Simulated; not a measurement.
# Si2N2O (Sinoite): band gap by G0W0 on LDA, part 2 of 2

Aim: the quasiparticle gap of Si2N2O (Sinoite), starting from LDA.

LDA, then G0W0 on it, plane waves, PAW. Known limits of the many-body steps: finite bands, screening cutoff and k mesh; no spin-orbit coupling in G0W0.

So far. Step 2 (Bands along the symmetry lines): Over mesh and path the gap is 4.942 eV, direct, at k = Γ.

In doubt: masses and optical values from hybrid runs of this build are listed as unsure (in some of the runs), which bears on the screening that GW takes from such a start.

**3. The quasiparticle correction**

G0W0 replaces the xc potential by a self-energy built once from the orbitals of the start. Levels are corrected in the window of bands that the input names, at points of the mesh.

This step: G0W0 on LDA, plane waves, PAW; PAW set soft_1.

input.yaml

```yaml
crystal:
  lattice:
    - [4.4345, -2.7465, 0.0]
    - [4.4345, 2.7465, 0.0]
    - [0.0, 0.0, 4.849]
  atoms:
    - { symbol: Si, position: [0.0268637667, 0.3273850703, 0.2756089553] }
    - { symbol: Si, position: [0.9731362333, 0.6726149297, 0.7756089553] }
    - { symbol: Si, position: [0.6726149297, 0.9731362333, 0.2756089553] }
    - { symbol: Si, position: [0.3273850703, 0.0268637667, 0.7756089553] }
    - { symbol: "N", position: [0.0959594669, 0.3430010005, 0.6197741386] }
    - { symbol: "N", position: [0.9040405331, 0.6569989995, 0.1197741386] }
    - { symbol: "N", position: [0.6569989995, 0.9040405331, 0.6197741386] }
    - { symbol: "N", position: [0.3430010005, 0.0959594669, 0.1197741386] }
    - { symbol: O, position: [0.7922063002, 0.2077936998, 0.2252338121] }
    - { symbol: O, position: [0.2077936998, 0.7922063002, 0.7252338121] }
kpoints:
  mp_grid: { grid: [4, 4, 4] }
hamiltonian:
  xc: lda
  pseudopotentials: { kind: paw, paw: { folder: soft_1 }, xc_functional: pbe }
scf:
  occupations: { method: fixed }
gw:
  n_empty_bands: 647
  ecut_chi: 180.0
  qp_bands: [v3, c3]
  qp_kpoints: band_edges
  screening: { model: contour_deformation }
```

On the command line:

```sh
$ dft run input.yaml --threads 3 --pin off --max-ram 92160MiB --backend cuda --events-out ev --progress --plain --runs-dir out --devices 1 --max-vram 13GiB
```

Numbers of over 12 decimals in the logs are rounded to 6 here.

What it wrote:

```text
GPUs: using 1 of 1 available (devices: 1).
[...]
GPU FFT provider: cuFFT
GPU libraries: cuBLAS 13.8.2, cuFFT 12.4.0, cuSOLVER 12.3.4
Crystal: 10 atoms, lattice volume = 118.115 Å³
Basis set: ecut = 420 eV, 2291 PW (Γ)
Bands: 34, of which v1, the nominal top of the filled ones, is band 24 counted from 1 (23 counted from 0)
Symmetry: 4 space group operations
[...]
k-points: 21 of 64 (time reversal used)
[...]
GPU buffer pool allocated for 46656 grid points (all kernels)
[...]
SCF iter   1: F=—  HF=-5061.958053 eV  |F-HF|=—  |Δ(HF+E_count)|=         —  Δρ=1.44e-1  dr2=2.65e1  ethr=3.10e-3  ⟨swp⟩=5.0  Hψ=3214  notcnv=0  defer=140
[...]
SCF iter   9: F=-5053.278206 eV  HF=-5053.278206 eV  |F-HF|=1.49e-10  |Δ(HF+E_count)|=   9.23e-8  Δρ=1.58e-6  dr2=3.60e-9  ethr=2.08e-10  ⟨swp⟩=12.0  Hψ=3265  notcnv=0
SCF 1 converged in 9 iterations: F = -5053.278206 eV  dr2 = 3.60e-9
[...]
NSCF: frozen V_eff on 21 k-points, pencils in batches of 32, up to order 136
the band table was solved once the SCF had ended and its energy, with any forces and stress, was formed, with the checks that follow a solve (3202 applications of the Hamiltonian). They found nothing against the state; the energy, forces and stress were not computed again (output.eigenvalues in the input reference)
[...]
NSCF: frozen V_eff on 21 k-points
G₀W₀ screening: q 1/21
[... further progress lines ...]
[...]
SCF converged after 9 iterations
Free energy (F): -5053.278206 eV
[...]
Internal energy: -5053.278206 eV  (E = F + TS)
E sigma→0 (E₀):  -5053.278206 eV
Fermi energy:    5.211648 eV
[...]
--- Band table (eV; the first three rows and the last of 21) ---
  k-point 0: bands = [... 20 lower, 3.4698, 4.1062, 4.3744, 5.2116, 10.1537, 11.5751, 11.6242, 12.3951, ... 6 higher]
  k-point 1: bands = [... 20 lower, 3.3815, 3.9820, 4.5920, 5.1563, 10.8350, 11.5646, 12.0077, 12.1024, ... 6 higher]
  k-point 2: bands = [... 20 lower, 3.7082, 3.7082, 4.9850, 4.9850, 10.9609, 10.9609, 11.5673, 11.5673, ... 6 higher]
  k-point 20: bands = [... 20 lower, 3.5841, 3.5841, 4.5599, 4.5599, 11.2031, 11.2031, 12.1146, 12.1146, ... 6 higher]
--- G₀W₀: contour deformation, 6 samples at zero and on the imaginary axis and 2 off it, 64 q-points, 647 empty bands' worth ---
  eigenvalues of the whole cell's RPA ε∞ on this k-mesh (on a slab, of 1 + 4πα/V) = 3.0339, 3.2769, 3.4117; static W/v taken at q = 0 is 0.308750
  bands read: the sum over 671 bands ends inside a degenerate multiplet in 7 slots, whose members it reads at an even weight; the widest, k=2: bands 671 to 672 (counted from 1) at 1/2 each
  gw.qp_kpoints: band_edges: 17 of 21 stored k-points solved, in 1 pass; an edge of the gap read off the rows below is read off those points alone
    valence top: of the k-points left out ik 7 came nearest to being solved in a further pass, in band 24 (counted from 1, as in the quasiparticle table): it holds the edge there only if its correction is more favourable than any solved in that band by at least 0.524 eV; those differ by 0.095 eV
    conduction bottom: of the k-points left out ik 13 came nearest to being solved in a further pass, in band 25 (counted from 1, as in the quasiparticle table): it holds the edge there only if its correction is more favourable than any solved in that band by at least 1.350 eV; those differ by 0.417 eV
    ik  band        ε_KS         Σx   Σc(E_QP)       V_xc       Z   E_QP_lin       E_QP  E_QP is
     0    22      4.1062   -21.1553     3.1232   -16.7947  0.7893     2.8542     2.8688  root
     0    23      4.3744   -21.5704     3.0829   -17.2841  0.7917     3.1580     3.1712  root
     0    24      5.2116   -22.2543     3.0477   -18.0655  0.7926     4.0598     4.0706  root
     0    25     10.1537    -7.4810    -3.8998   -12.3480  0.8423    11.1267    11.1209  root
     0    26     11.5751    -6.1067    -4.3643   -11.7095  0.8389    12.8244    12.8136  root
     0    27     11.6242    -9.2670    -4.5223   -15.1992  0.8264    13.0481    13.0340  root
     1    22      3.9820   -21.2499     3.1400   -16.8742  0.7897     2.7318     2.7463  root
     1    23      4.5920   -21.9408     3.1033   -17.6515  0.7915     3.3934     3.4060  root
     1    24      5.1563   -22.5521     3.1285   -18.2735  0.7915     3.9950     4.0062  root
     1    25     10.8350    -7.5964    -3.9453   -12.5725  0.8395    11.8726    11.8658  root
     1    26     11.5646    -8.6249    -4.4448   -14.4395  0.8295    12.9476    12.9344  root
     1    27     12.0077    -8.2408    -4.7092   -14.3401  0.8266    13.4124    13.3978  root
     2    22      3.7082   -21.4557     3.1953   -17.0157  0.7900     2.4487     2.4635  root
     2    23      4.9850   -22.5678     3.1459   -18.2636  0.7911     3.8152     3.8267  root
     2    24      4.9850   -22.5678     3.1459   -18.2636  0.7911     3.8152     3.8267  root
     2    25     10.9609    -8.0023    -4.5422   -13.8624  0.8337    12.2906    12.2788  root
     2    26     10.9609    -8.0023    -4.5422   -13.8624  0.8337    12.2906    12.2788  root
     2    27     11.5673    -8.7056    -4.4756   -14.5598  0.8298    12.9595    12.9459  root
     3    22      4.1177   -21.4187     3.1586   -17.0221  0.7891     2.8653     2.8798  root
     3    23      4.3243   -22.0873     3.2440   -17.6153  0.7901     3.0823     3.0963  root
     3    24      5.0270   -22.1811     3.0691   -17.9576  0.7924     3.8613     3.8726  root
     3    25     10.8894    -7.5036    -3.9423   -12.4711  0.8392    11.9213    11.9145  root
     3    26     11.5109    -6.8842    -4.4461   -12.6223  0.8362    12.8146    12.8028  root
     3    27     12.0369    -7.8557    -4.4780   -13.7020  0.8291    13.4191    13.4052  root
     4    22      4.0008   -21.2792     3.1513   -16.8879  0.7893     2.7462     2.7609  root
     4    23      4.4637   -22.3904     3.2560   -17.9220  0.7902     3.2380     3.2513  root
     4    24      4.9588   -22.4012     3.1399   -18.0956  0.7914     3.7814     3.7931  root
     4    25     11.3469    -7.3105    -4.0458   -12.4693  0.8383    12.4683    12.4599  root
     4    26     11.5321    -8.0437    -4.5068   -13.8793  0.8317    12.8736    12.8610  root
     4    27     11.5980    -7.7785    -4.4756   -13.5649  0.8318    12.9211    12.9088  root
     5    22      3.6810   -21.4581     3.2326   -16.9697  0.7890     2.4098     2.4252  root
     5    23      4.7621   -22.5980     3.2210   -18.1936  0.7904     3.5664     3.5788  root
     5    24      4.7621   -22.5980     3.2210   -18.1936  0.7904     3.5664     3.5788  root
     5    25     11.3359    -8.0171    -4.5828   -13.9384  0.8319    12.6871    12.6745  root
     5    26     11.3359    -8.0171    -4.5828   -13.9384  0.8319    12.6871    12.6745  root
     5    27     11.6803    -7.4118    -4.3605   -13.0632  0.8353    12.9829    12.9712  root
     6    22      3.8682   -22.2066     3.3377   -17.6207  0.7886     2.6052     2.6201  root
     6    23      4.4794   -21.8924     3.1738   -17.5032  0.7906     3.2506     3.2640  root
     6    24      4.7683   -22.2025     3.1557   -17.8604  0.7907     3.5695     3.5819  root
     6    25     11.9060    -6.8670    -4.3958   -12.5400  0.8345    13.1951    13.1832  root
[...]
19    22      4.0801   -22.2490     3.3554   -17.6403  0.7886     2.8118     2.8267  root
    19    23      4.6471   -21.6356     2.9737   -17.4981  0.7925     3.4716     3.4834  root
    19    24      4.6991   -21.3761     2.9625   -17.2410  0.7914     3.5145     3.5266  root
    19    25     11.7801    -8.2217    -4.6832   -14.2891  0.8301    13.1783    13.1644  root
    19    26     11.8018    -6.7867    -4.3264   -12.3292  0.8356    13.0284    13.0179  root
    19    27     11.9709    -7.0036    -4.5684   -12.8575  0.8332    13.2686    13.2564  root
    20    22      3.5841   -23.1595     3.6673   -18.1923  0.7844     2.2670     2.2841  root
    20    23      4.5599   -21.3700     2.9894   -17.1972  0.7914     3.3640     3.3765  root
    20    24      4.5599   -21.3700     2.9894   -17.1972  0.7914     3.3640     3.3765  root
    20    25     11.2031    -8.2157    -4.4651   -14.0125  0.8325    12.5468    12.5347  root
    20    26     11.2031    -8.2157    -4.4651   -14.0125  0.8325    12.5468    12.5347  root
    20    27     12.1146    -7.5030    -4.6475   -13.5129  0.8309    13.4910    13.4770  root
```

The job ended after 1.9 min (1 × NVIDIA H100 80GB HBM3 (shared by 6 runs) with 3 threads of AMD EPYC 7R13 (Zen 3), shared host; peak memory 3.1 GiB).

Numbers from this step:

* bands summed: 671
* RPA ε∞ on this mesh (eigenvalues): 3.034, 3.277, 3.412
* plane waves in the screening matrix: 645
* q-points in the mesh: 64
* G0W0 gap over the corrected points: 7.050 eV
* k of the valence top: 0, 0, 0
* k of the conduction bottom: 0, 0, 0
* starting gap on the mesh: 4.942 eV
* Z at the valence top: 0.7926
* Z at the conduction bottom: 0.8423
* least direct G0W0 gap over the corrected points: 7.050 eV

Over 17 of 21 irreducible mesh points the G0W0 gap is 7.050 eV, direct, at k = Γ. The LDA gap of this run on the mesh is 4.942 eV. The two states that bound the G0W0 gap lie that far apart at the start, so the correction of the gap is 7.050 − 4.942 = +2.108 eV. The start of this run differs from the step before in mesh (6×6×6 and 4×4×4).

Labels follow the order of the start: v1 is the top filled band, c1 the lowest empty one; levels that stay degenerate share a row, the window can cut a multiplet, doubted levels are not marked in this list, bands outside the window were not corrected, and the list may be a part of the corrected levels. The levels before and after the correction (eV, zero at the valence-band top of each column):

|  | conduction bottom | valence top |
| --- | --- | --- |
| Kohn-Sham | 4.94 | 0.00 |
| G0W0 | 7.05 | 0.00 |

|  | level | occupation | energy (eV) |
| --- | --- | --- | --- |
| Kohn-Sham | Γ v3 | 2 | -1.105 |
| Kohn-Sham | Γ v2 | 2 | -0.837 |
| Kohn-Sham | Γ v1 | 2 | 0.000 |
| Kohn-Sham | Γ c1 | 0 | 4.942 |
| Kohn-Sham | Γ c2 | 0 | 6.363 |
| Kohn-Sham | Γ c3 | 0 | 6.413 |
| G0W0 | Γ v3 | 2 | -1.202 |
| G0W0 | Γ v2 | 2 | -0.899 |
| G0W0 | Γ v1 | 2 | 0.000 |
| G0W0 | Γ c1 | 0 | 7.050 |
| G0W0 | Γ c2 | 0 | 8.743 |
| G0W0 | Γ c3 | 0 | 8.963 |

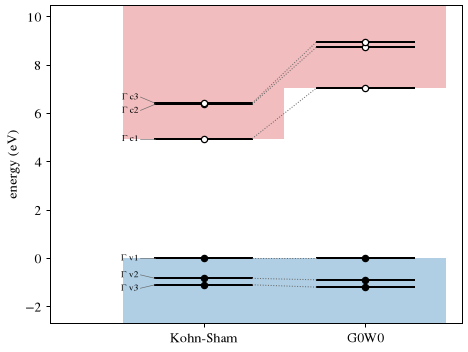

Levels before and after the correction. Shaded: valence and conduction bands. Filled marks are occupied levels, open marks empty ones.

The parts of the quasiparticle energy for the two states that bound the G0W0 gap, in eV on the run's own scale (QP = start + Σx + Σc − Vxc, with Σc at the quasiparticle energy):

| edge | k | band | start | Σx | Σc | Vxc | Z | QP |
| --- | --- | --- | --- | --- | --- | --- | --- | --- |
| valence top | Γ | 24 | 5.212 | −22.254 | 3.048 | −18.066 | 0.793 | 4.071 |
| conduction bottom | Γ | 25 | 10.154 | −7.481 | −3.900 | −12.348 | 0.842 | 11.121 |

**4. Side by side**

Each gap is the least one over the points named; times are wall times on shared hosts, not benchmarks. A G0W0 time includes the run's own self-consistent start. Rows marked * are further runs, not shown as steps, whose inputs differ from the G0W0 step on the same start in the columns given; solver thresholds can differ too.

| level | mesh | files, cutoff | bands summed, screening | points | gap (eV) | valence top | conduction bottom | least direct gap (eV) | time |
| --- | --- | --- | --- | --- | --- | --- | --- | --- | --- |
| LDA | 6×6×6 | soft_1 PAW, 420 eV | - | mesh and path | 4.942 | Γ | Γ | 4.942 | 10 s |
| G0W0@LDA* | 4×4×4 | soft_1 PAW, 420 eV | 130, 54 eV | 17 of 21 irreducible mesh points | 6.601 | Γ | Γ | 6.601 | 17 s |
| G0W0@LDA* | 4×4×4 | soft_1 PAW, 420 eV | 325, 108 eV | 17 of 21 irreducible mesh points | 6.892 | Γ | Γ | 6.892 | 50 s |
| G0W0@LDA | 4×4×4 | soft_1 PAW, 420 eV | 671, 180 eV | 17 of 21 irreducible mesh points | 7.050 | Γ | Γ | 7.050 | 1.9 min |
| G0W0@LDA* | 2×2×2 | soft_1 PAW, 420 eV | 325, 108 eV | all 6 irreducible mesh points | 6.908 | Γ | Γ | 6.908 | 15 s |
| G0W0@LDA* | 4×4×4 | soft_1 PAW, 420 eV | 325, 108 eV, plasmon pole | 17 of 21 irreducible mesh points | 6.858 | Γ | Γ | 6.858 | 47 s |

**5. Summary of results**

| Quantity | Value |
| --- | --- |
| LDA gap over mesh and path | 4.942 eV, direct, at k = Γ |
| G0W0@LDA gap over 17 of 21 irreducible mesh points | 7.050 eV, direct, at k = Γ |
| GW settings | 4×4×4 mesh, 647 empty bands, screening to 180 eV, PAW set soft_1 files |
| known limits | finite bands, screening cutoff and k mesh; no spin-orbit coupling in G0W0 |

In words: Over 17 of 21 irreducible mesh points the G0W0 gap is 7.050 eV, direct, at k = Γ. The LDA gap of this run on the mesh is 4.942 eV. The two states that bound the G0W0 gap lie that far apart at the start, so the correction of the gap is 7.050 − 4.942 = +2.108 eV. The valence state moves by 4.071 − 5.212 = −1.141 eV and the conduction state by 11.121 − 10.154 = +0.967 eV, on the run's own scale; with 130 bands the edge states move by −0.458 and +1.200 eV, so the split between the edges depends on the bands and cutoff. Both edges that LDA shows over mesh and path lie at k points where levels were corrected. Levels at other points were not corrected, so a lower G0W0 gap elsewhere in the zone is not ruled out. From 130 bands and 54 eV to 671 bands and 180 eV the gap moves by 7.050 − 6.601 = +0.449 eV (rung by rung 6.601, 6.892, 7.050 eV); bands and screening cutoff rise together, so their parts are not told apart. A line in one over the bands through the two highest rungs gives 7.050 + (7.050 − 6.892) × 325 / (671 − 325) = 7.198 eV, and through the pair below 6.892 + (6.892 − 6.601) × 130 / (325 − 130) = 7.086 eV. The two differ by 0.112 eV, not under the 0.030 eV asked, so the law does not hold well over these rungs and the limit is not known. With the 2×2×2 mesh in place of the 4×4×4 mesh and all else as in the G0W0@LDA row with 325 bands, the gap differs by 6.908 − 6.892 = +0.016 eV, and that of the start by 4.939 − 4.942 = −0.003 eV. With the plasmon pole model in place of the contour deformation model and all else as in the G0W0@LDA row with 325 bands, the gap differs by 6.858 − 6.892 = −0.034 eV. G0W0 on other starts in this series, not shown as steps and not all at these settings: 7.605 eV on HSE06 (4×4×4, soft_1 PAW, 325 bands, 108 eV) and 7.805 eV on PBE0 (4×4×4, soft_1 PAW, 325 bands, 108 eV). The G0W0 runs are scalar-relativistic. G0W0@LDA runs of this series with other atomic data on the same mesh, not shown as steps, give 6.905 eV (hard PAW, 930 eV, 325 bands, screening to 108 eV; the table's row with the same empty bands and screening cutoff has 6.892 eV); where bands and cutoffs differ too, the part of the files is not isolated.

[Paths, hosts, dates, memory and timing lines, banners, echoed tables and standing remarks are left out of the program output.]

[Logs are printed without paths, hosts, clocks, repeated set-up lines and the standing remarks that a program may print on its own settings, such as how far it seeks lower states.]

[Runs of the session that timed out or met a known fault of the program may be left out.]

[Cells called generated may have been cut or substituted from an entry of the Crystallography Open Database or the Materials Project.]

[Hosts, paths, dates, database ids (printed as entryN), source tags and the programs' standing remarks are cut or masked in the printed files.]

[Where an RPA ε∞ is given, it is that of the G0W0 mesh and is not shown converged in it. Names of k-points follow the symmetry that the program found, which can be lower than the space group named. Band edges on a path are those of the sampled points; other points can move an edge, and change direct to indirect where valleys lie close.]

[Hybrid gaps are those of their k-mesh and are not shown converged in it.]
